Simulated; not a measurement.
# Phonon branches of CdS

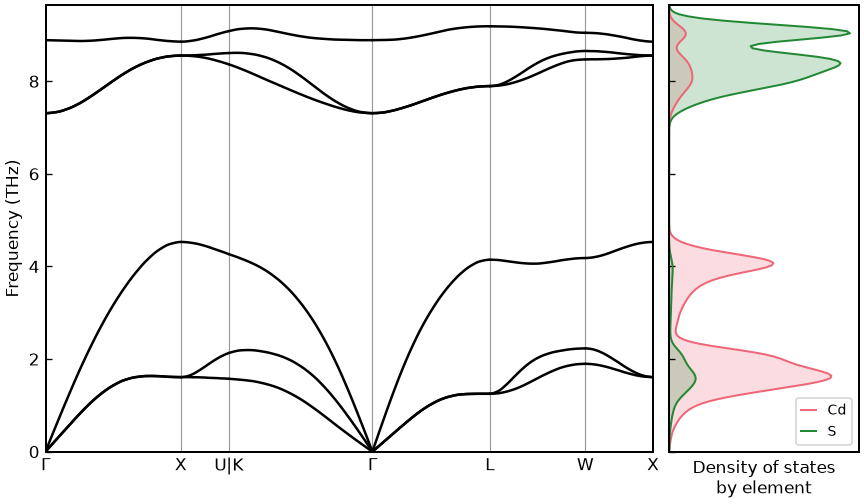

Hawleyite (CdS) in the cubic space group F4̄3m, a = 5.760 Å. The plot shows phonons computed with LDA by density-functional perturbation theory on 4 × 4 × 4 wavevectors. The density of states is smoothed a little.

A gap from 4.53 to 7.31 THz parts the acoustic from the optical branches. Under the gap Cd carries about 90 % of the kinetic energy, over it S carries about 90 %. Half of the modes lie below 4.53 THz. The slopes of the acoustic branches next to Γ give speeds of sound towards X of 1.9 km/s for the two transverse waves and 4.2 km/s for the longitudinal one. At 300 K the thermal energy kT corresponds to 6.25 THz; the harmonic heat capacity then reaches 92 % of the classical 3R per mole of atoms. The zero-point energy comes to 33.5 meV per atom. The LO–TO splitting is included. It puts the highest mode at Γ, approached from X, at 8.89 THz; without it all modes there would lie at 7.31 THz or below.

Cost of the run (DFPT phonons, LDA, CdS, 2 atoms, k-mesh 12×12×12, cutoff 1387.8 eV, q-mesh 4×4×4): 43 min of wall time on 4 threads of Arm Neoverse V1, shared host.
